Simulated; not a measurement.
## SrAlGe: single-point calculation

System: SrAlGe (P-6m2, 3 atoms in the cell).
Method: DFT r2SCAN, scalar-relativistic, plane waves, PAW, no spin polarisation.

The structure derives from a Materials Project entry. Figures and captions count atoms from 1; the log counts them from 0 in places.

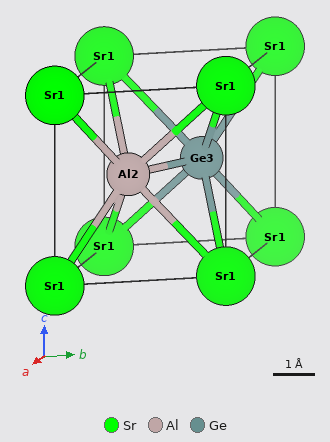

The input geometry (ball-and-stick view of the cell of the calculation, seen slightly off an axis; atoms are numbered from 1 in the order of the input).

**Input**
```yaml
crystal:
  lattice:
    - [4.2965194819, 0.0, 0.0]
    - [-2.148259741, 3.7208950192, 0.0]
    - [0.0, 0.0, 4.77902219]
  atoms:
    - { symbol: Sr, position: [0.0, 0.0, 0.0] }
    - { symbol: Al, position: [0.66666667, 0.33333333, 0.5] }
    - { symbol: Ge, position: [0.33333333, 0.66666667, 0.5] }
basis:
  ecutwfc: 500
  fft_grid_basis: typed
kpoints:
  mp_grid: { grid: [9, 9, 8] }
hamiltonian:
  xc: r2scan
  pseudopotentials: { kind: paw }
scf:
  occupations: { method: gaussian, width: 0.05 }
output:
  forces: true
  stress: true
  eigenvalues: true
  bader: true
  write_density: true
  volumetric_format: npy
```

Machine: 1 thread of Arm Neoverse N1, 98 GiB of memory available, shared host.

Launched with:
```bash
dft run input.yaml --threads 1 --pin off --max-ram 2560MiB --backend cpu --events-out ev --progress --plain --runs-dir out
```

**Log**
```
Engine: dft, aarch64-unknown-linux-gnu
Pseudopotentials: kind: paw
Pseudopotential: Sr, paw, valence charge 10, recommended cutoff 500 eV (meta_gga), Sr.paw
Pseudopotential: Al, paw, valence charge 3, recommended cutoff 500 eV (meta_gga), Al.paw
Pseudopotential: Ge, paw, valence charge 14, recommended cutoff 500 eV (meta_gga), Ge.paw
Functional definition: r2SCAN
  parameter k0 = 0.174
  parameter k1 = 0.065
  parameter a1 = 4.9479
  exchange = r2scan_x(k0 = k0, k1 = k1, a1 = a1)
  correlation = r2scan_c
Crystal: 3 atoms, lattice volume = 76.402 Å³
Basis set: ecut = 500 eV, 1943 PW (Γ), exchange–correlation on 128×128×144 points (64 copies of the dense FFT grid, shifted against one another)
Bands: 18, of which v1, the nominal top of the filled ones, is band 14 counted from 1 (13 counted from 0)
Symmetry: 12 space group operations
Space group: P-6m2 (ITA 187), of the structure as read, at distance tolerance 4.2e-5 Å
k-points: 60 of 648 (time reversal used)
Non-local potential: Sr, projectors of the file, l = 0: 3, l = 1: 2, l = 2: 2
Non-local potential: Al, projectors of the file, l = 0: 2, l = 1: 2, l = 2: 1
Non-local potential: Ge, projectors of the file, l = 0: 2, l = 1: 2, l = 2: 3, l = 3: 1
PAW form: soft (Blöchl's): semilocal exchange-correlation on the pseudo side does not see the compensation charge
PAW frozen core: Sr, regenerated for the run's functional (the file was generated under x = pbe(κ = 0.804, μ = 0.2195149727645171), c = pbe(β = 0.06672455060314922))
PAW frozen core: Al, regenerated for the run's functional (the file was generated under x = pbe(κ = 0.804, μ = 0.2195149727645171), c = pbe(β = 0.06672455060314922))
PAW frozen core: Ge, regenerated for the run's functional (the file was generated under x = pbe(κ = 0.804, μ = 0.2195149727645171), c = pbe(β = 0.06672455060314922))
PAW one-centre angular grid: Sr, 302 points (default); XC on 160 Gauss nodes
PAW one-centre angular grid: Al, 302 points (default); XC on 160 Gauss nodes
PAW one-centre angular grid: Ge, 590 points (default); XC on 160 Gauss nodes
Initial density: superposition of atomic densities (neutral atoms: chi_scale 0, normalization atom), corrected by the library's trained network
Initial wavefunctions: pseudopotential atomic-orbital guess
Functional: x = r2scan, c = r2scan; τ floored in thin density (d = 2e-4 eV/Å³)
SCF iter   1: F=—  HF=-8400.053039 eV  |F-HF|=—  |Δ(HF+E_count)|=         —  Δρ=3.96e-3  dr2=9.86e-3  dr2_τ=1.23e-2  ethr=1.77e-3  ⟨swp⟩=7.5  Hψ=6803  notcnv=0
preconditioner: auto → Kerker (q_TF=auto, 2.294 Å⁻¹)  [metal: Δε(μ)=0.031 eV  Ē_g=7.419 eV  σ=0.050 eV  W_gap=0.33  n_scr=20 (ndim 8)  ℏωp=12.7 eV  f_vac=0.000  D(μ)=1.68/eV (n_scr^D=8)]
SCF iter   2: F=—  HF=-8400.109854 eV  |F-HF|=—  |Δ(HF+E_count)|=   5.68e-2  Δρ=2.13e-3  dr2=4.73e-3  dr2_τ=8.55e-5  ethr=3.65e-5  ⟨swp⟩=2.0  Hψ=2619  notcnv=0  defer=21
preconditioner: auto → Resta (q_TF=auto, 2.294 Å⁻¹)  ε∞=4.0  [insulator: Δε(μ)=0.060 eV  Ē_g=7.408 eV  σ=0.050 eV  W_gap=0.54  n_scr=20 (ndim 8)  ℏωp=12.7 eV  f_vac=0.000  D(μ)=1.57/eV (n_scr^D=8)  ε∞_Penn≈4.0]
SCF iter   3: F=—  HF=-8400.109860 eV  |F-HF|=—  |Δ(HF+E_count)|=   5.90e-6  Δρ=1.31e-3  dr2=1.84e-3  dr2_τ=4.30e-5  ethr=1.75e-5  ⟨swp⟩=1.0  Hψ=1070  notcnv=0  defer=21
SCF iter   4: F=—  HF=-8400.109969 eV  |F-HF|=—  |Δ(HF+E_count)|=   1.10e-4  Δρ=2.23e-4  dr2=2.90e-5  dr2_τ=1.17e-6  ethr=6.82e-6  ⟨swp⟩=2.0  Hψ=1496  notcnv=0  defer=21
SCF iter   5: F=—  HF=-8400.109990 eV  |F-HF|=—  |Δ(HF+E_count)|=   2.02e-5  Δρ=4.77e-5  dr2=2.68e-6  dr2_τ=7.51e-7  ethr=1.08e-7  ⟨swp⟩=2.0  Hψ=1868  notcnv=0  defer=21
SCF iter   6: F=—  HF=-8400.109991 eV  |F-HF|=—  |Δ(HF+E_count)|=   1.58e-6  Δρ=1.85e-5  dr2=2.70e-7  dr2_τ=7.43e-8  ethr=9.94e-9  ⟨swp⟩=2.0  Hψ=1470  notcnv=0  defer=21
SCF iter   7: F=-8400.109992 eV  HF=-8400.109992 eV  |F-HF|=1.50e-8  |Δ(HF+E_count)|=   2.55e-7  Δρ=5.23e-6  dr2=1.87e-8  dr2_τ=3.64e-9  ethr=3.70e-10  ⟨swp⟩=8.1  Hψ=5640  notcnv=0
SCF 1 converged in 7 iterations: F = -8400.109992 eV  dr2 = 1.87e-8
  greatest PAW one-centre occupation: 0.998 electrons in one spin orbital (limit 2), on the Ge atom at site 2 (counted from 0), in its partial waves of l = 2
```

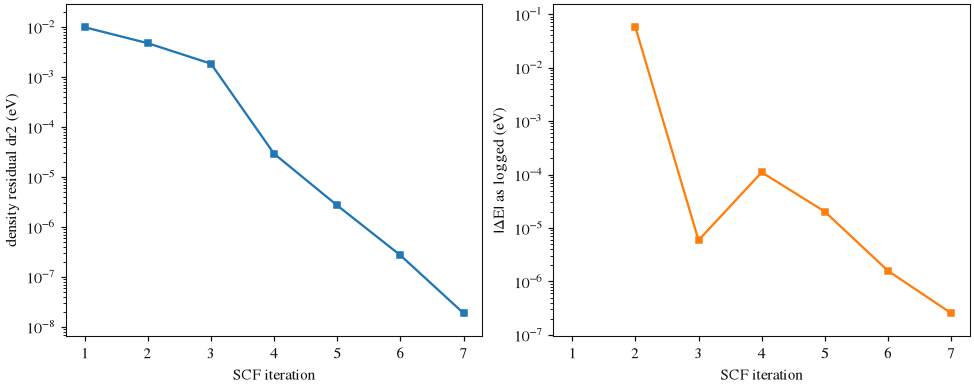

Convergence of the self-consistent field: density residual dr2 and size of the energy change against the SCF iteration. The residual falls at every step.

```
SCF converged after 7 iterations
Free energy (F): -8400.109992 eV
Harris-Foulkes:  -8400.109992 eV  (|F-HF|=1.50e-8)
Internal energy: -8400.108008 eV  (E = F + TS)
E sigma→0 (E₀):  -8400.109000 eV
Entropy (-TS):   -0.001984 eV (-0.661 meV/atom)
Fermi energy:    8.146572 eV
--- Per-component energies (eV) ---
  E_band       = -255.513308
  E_kinetic    = 379.698056
  E_local      = -3335.317438  (includes V_loc(G=0)·N_el)
  E_nonlocal   = 630.714846
  E_hartree    = 1351.097085
  E_xc         = -269.219092
  E_vxc        = -276.105619  (∫ρ·V_xc dr)
  E_paw        = -5223.061790  (= ΣΔE_a)
  E_vpaw       = -370.978637  (= ΣTr[D̂ρ^β])
  E_aug_tail   = 0.000015  (compensation charges beyond the density's cutoff)
  E_vtau       = 14.282645  (kinetic-family band-sum trace: ∫τ·v_τ [+ j·A + Jᵃ·Aᵃ] dr)
  E_ewald      = -1932.727779
  E_core_change = -1.291910  (= ΣΔE_core)
  E_smearing   = -0.001984  (= −TS)
  E_closure    = -0.000000  (closes the sum)
  Σ components = -8400.109992   (vs F -8400.109992, Δ=0.00e0)
--- Forces (eV/Å), atoms counted from 1 ---
  atom   1  Sr    -0.00000000    -0.00000000     0.00000000
  atom   2  Al    -0.00000000     0.00000000    -0.00000000
  atom   3  Ge     0.00000000    -0.00000000     0.00000000
  max |Σ_I F_I| component: 2.04e-16 eV/Å
--- Stress (GPa, compression-positive) ---
       -0.037053       0.000000      -0.000000
        0.000000      -0.037053       0.000000
        0.000000       0.000000       0.149004
  P = ⅓ Tr σ = 0.0250 GPa (0.250 kbar)
--- Band table (eV; the first three rows and the last of 60) ---
  k-point 0: bands = ["-28.8240", "-16.9006", "-16.9006", "-16.8608", "-16.8554", "-16.8554", "-10.3081", "-10.1566", "-10.1566", "-2.7983", "6.0587", "6.5667", "6.5667", "7.5383", "8.8447", "10.8247", "10.8247", "12.5813"]
  k-point 1: bands = ["-28.8238", "-16.9006", "-16.9006", "-16.8607", "-16.8555", "-16.8555", "-10.3210", "-10.1559", "-10.1559", "-2.7306", "5.4336", "6.6101", "6.6101", "8.0667", "9.0973", "10.5012", "10.5012", "12.5017"]
  k-point 2: bands = ["-28.8232", "-16.9006", "-16.9006", "-16.8604", "-16.8556", "-16.8556", "-10.3518", "-10.1541", "-10.1541", "-2.5590", "4.5350", "6.7215", "6.7215", "8.5777", "9.9422", "10.0293", "10.0293", "11.7808"]
  k-point 59: bands = ["-28.8117", "-16.8991", "-16.8982", "-16.8573", "-16.8569", "-16.8563", "-10.3208", "-10.2669", "-10.2668", "-0.9912", "1.8672", "4.2658", "6.2572", "7.0601", "10.7378", "12.0535", "13.0482", "13.4881"]
--- Bader charges: 3 sites ---
  site symbol  charge [e]  shift [e]
     0     Sr      1.3333     0.0000
     1     Al      1.0316     0.0015
     2     Ge     -2.3648     0.0015
  estimated error of the sums over rays = 6.2e-4 e
```

**Key numbers**

| quantity | value |
| --- | --- |
| outcome | converged |
| space group (tolerance 0.01 Å) | P-6m2 (187) |
| electrons treated | 27 |
| free energy | −8400.1100 eV |
| Fermi energy | 8.147 eV |
| gap on the k-point mesh | none (metallic) |
| pressure | 0.02 GPa |
| largest force (length of the vector) | under 0.001 eV/Å |
| wall time | 89 s |
| peak memory | 0.54 GiB |
